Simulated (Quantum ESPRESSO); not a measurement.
# The N K absorption edge of Ta₂N in polarised light

Ta₂N in the trigonal space group P3̄m1, with a = 3.113 Å and c = 4.870 Å. The absorbing N atom has six Ta at 2.18 Å as nearest neighbours. Quantum ESPRESSO's XSpectra gave the spectrum, with PBE and dipole transitions into the empty bands. One of the 12 atoms of the repeated cell carries a core hole, and the excited electron sits in the lowest empty state. Each line is drawn as a Lorentzian of 0.4 eV half width that widens to 1.75 eV at 25 eV.

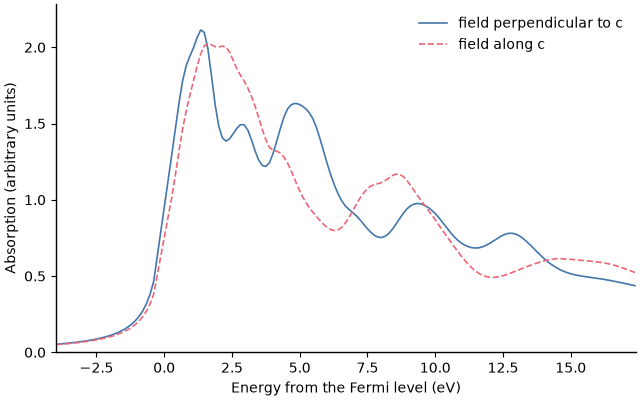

The highest maximum belongs to the field perpendicular to c, at 1.4 eV; the curve for the field along c peaks at 1.6 eV with 96 % of that height. At a K edge the field picks out the empty p states that point along it, so the difference shows how these are oriented. Only 5.8 Å part a hole from its images, so a larger cell could change the shape somewhat. At the upper end the intensity may be too low, as the partial waves used there are incomplete. The structure is taken as given: this run doesn't tell whether it is the form that the compound takes at room conditions.

Values given without a source come from calculations.

Measured cost of the runs behind these results (PBE, Ta2N, cutoff 46 Ry), all on 4 MPI ranks of Arm Neoverse V1, shared host:

| program | run | atoms | k-mesh | core hole | wall time |
| --- | --- | --- | --- | --- | --- |
| Quantum ESPRESSO's pw.x | SCF | 3 | 10×10×6 | – | 11 s |
| Quantum ESPRESSO's pw.x | SCF | 12 | 6×6×6 | XCH | 4.6 min |
| Quantum ESPRESSO's xspectra.x | absorption spectrum | 12 | 6×6×6 | XCH | 11 min |

Each time is that of one step. Some steps read the files of earlier runs, which need not all be listed here.

[This study's Quantum ESPRESSO runs used version 7.5.]
